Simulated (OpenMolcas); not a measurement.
**Multiconfigurational calculation for As⁴⁺**

- system: As⁴⁺.
- method: state-averaged SS-CASPT2, IPEA shift 0.75, real shift 0.3 hartree, closed shells 3s 3p 3d correlated, active space 1 electron in the shells 4s 4p, basis ANO-R3, X2C scalar Hamiltonian, spin-orbit coupling by RASSI with atomic mean-field integrals (OpenMolcas)

## Key numbers

- outcome: converged
- lowest level: 4s ²S₁/₂
- first excited level: 4p ²P°₁/₂, 98,253 cm⁻¹
- energy of the lowest spin-free term: −2256.11177 hartree
- energy of the lowest spin-orbit level: −2256.11177 hartree
- CASPT2 correlation energy: −0.8022 hartree
- largest spread among components of a term: 0.0 cm⁻¹
- lowest reference weight: 0.960
- hardware: 1 thread of Arm Neoverse V1, 24 GiB of memory available, shared host
- wall time: 1.9 s

## Input
```
&GATEWAY
Coord
1

As 0.0 0.0 0.0
Basis=ANO-R3
Group=XYZ
NoMove
AngMom=0.0 0.0 0.0
AMFI
&SEWARD
&RASSCF
FileOrb=start.orb
Symmetry=1
Spin=2
nActEl=1 0 0
Inactive=8 6
Ras2=1 3
CIRoot=1 1 1
SDav=1
CIMx=300
Iter=120 100
PrWF=0.3
OrbListing=Nothing
MaxOrb=0
Atom
>>> COPY $Project.JobIph JOB001
&RASSCF
FileOrb=start.orb
Symmetry=2
Spin=2
nActEl=1 0 0
Inactive=8 6
Ras2=1 3
CIRoot=3 3 1
SDav=3
CIMx=300
Iter=120 100
PrWF=0.3
OrbListing=Nothing
MaxOrb=0
Atom
>>> COPY $Project.JobIph JOB002
&RASSI
NrOfJobIphs=2 1 3
1
1 2 3
IphNames
JOB001
JOB002
EJob
SpinOrbit
DIPRint=1.0
SOCoupling=1000.0
Subsets=2
MEES
Property=10
'ANGMOM' 1 'ANGMOM' 2 'ANGMOM' 3 'MLTPL  1' 1 'MLTPL  1' 2 'MLTPL  1' 3
'AMFI' 1 'AMFI' 2 'AMFI' 3 'MLTPL  2' 6
SOProperty=3
'ANGMOM' 1 'ANGMOM' 2 'ANGMOM' 3
>>> COPY JOB001 $Project.JobIph
&CASPT2
Multistate=1 1
Frozen=2 3
IPEA=0.75
Shift=0.3
MaxIter=60
WThr=0.0 0.3 0.05
PrWF=0.5
NoMix
>>> COPY JOB002 $Project.JobIph
&CASPT2
Multistate=3 1 2 3
NoMult
Frozen=2 3
IPEA=0.75
Shift=0.3
MaxIter=60
WThr=0.0 0.3 0.05
PrWF=0.5
NoMix
```

The file start.orb holds starting orbitals from an earlier step. A driver script formed the levels outside the program, from RASSI's spin-orbit matrix and the CASPT2 energies (for multi-state variants, the effective Hamiltonian), averaged over the components of each term or state. The log and the time are those of the CASPT2 step.

Launched with:
```bash
OMP_NUM_THREADS=1 MOLCAS_MEM=2252 MOLCAS_PROJECT=a pymolcas a.inp > a.log  # once for each step of the input, in one work folder
```

## Output (extracts)
```
--- CASPT2 ---
Orbital specifications:
      -----------------------

      Symmetry species                           1   2
                                                ag  au
      Frozen orbitals                            2   3
      Inactive orbitals                          6   3
      Active orbitals                            1   3
      Secondary orbitals                        41  30
      Deleted orbitals                           0   0
      Number of basis functions                 50  39
Type of calculation                        SS-CASPT2
      Fock operator                              state-specific
      IPEA shift                                 0.75
      Real shift                                 0.30
      Imaginary shift                            0.00
      The input orbitals will be transformed to quasi-canonical
Reference energy:       -2255.3096095078
      E2 (Non-variational):      -0.7896221432
      Shift correction:          -0.0125336561
      E2 (Variational):          -0.8021557993
      Total energy:           -2256.1117653070
      Residual norm:              0.0000002432
      Reference weight:           0.95990
      Contributions to the CASPT2 correlation energy
      Active & Virtual Only:         -0.0000000000
      One Inactive Excited:          -0.0403303410
      Two Inactive Excited:          -0.7492918022
::    CASPT2 Root  1     Total energy:  -2256.11176531
--- CASPT2 ---
Orbital specifications:
      -----------------------

      Symmetry species                           1   2
                                                ag  au
      Frozen orbitals                            2   3
      Inactive orbitals                          6   3
      Active orbitals                            1   3
      Secondary orbitals                        41  30
      Deleted orbitals                           0   0
      Number of basis functions                 50  39
Type of calculation                        SS-CASPT2
      Fock operator                              state-specific
      IPEA shift                                 0.75
      Real shift                                 0.30
      Imaginary shift                            0.00
      The input orbitals will be transformed to quasi-canonical
Reference energy:       -2254.8623136906
      E2 (Non-variational):      -0.7790653806
      Shift correction:          -0.0122249395
      E2 (Variational):          -0.7912903201
      Total energy:           -2255.6536040107
      Residual norm:              0.0000000188
      Reference weight:           0.96085
      Contributions to the CASPT2 correlation energy
      Active & Virtual Only:         -0.0000000000
      One Inactive Excited:          -0.0309718255
      Two Inactive Excited:          -0.7480935551
Reference energy:       -2254.8623136906
      E2 (Non-variational):      -0.7790653806
      Shift correction:          -0.0122249395
      E2 (Variational):          -0.7912903201
      Total energy:           -2255.6536040107
      Residual norm:              0.0000000188
      Reference weight:           0.96085
      Contributions to the CASPT2 correlation energy
      Active & Virtual Only:         -0.0000000000
      One Inactive Excited:          -0.0309718255
      Two Inactive Excited:          -0.7480935551
::    CASPT2 Root  1     Total energy:  -2255.65360401
::    CASPT2 Root  2     Total energy:  -2255.65360401
::    CASPT2 Root  3     Total energy:  -2255.65360401
```

## Spin-orbit levels, grouped by J and assigned

| Configuration | Level | E (cm⁻¹) | LS purity (%) | Landé g |
| --- | --- | --- | --- | --- |
| 4s | ²S₁/₂ | 0 | 100 | 2.002 |
| 4p | ²P°₁/₂ | 98,250 | 100 | 0.666 |
| 4p | ²P°₃/₂ | 101,700 | 100 | 1.334 |

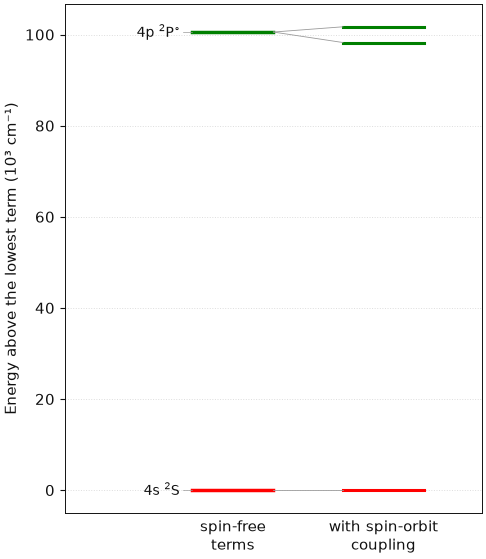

Figure 1. Terms of As⁴⁺ (arsenic, Z = 33) without and with spin-orbit coupling; the J values are left off. 4s ²S (at 0) gives the one level J = 1/2; 4p ²P° (at 101,000 cm⁻¹) splits over 3,450 cm⁻¹ into J = 1/2, 3/2 from the bottom up (normal). The ground level lies 0 below the lowest term.
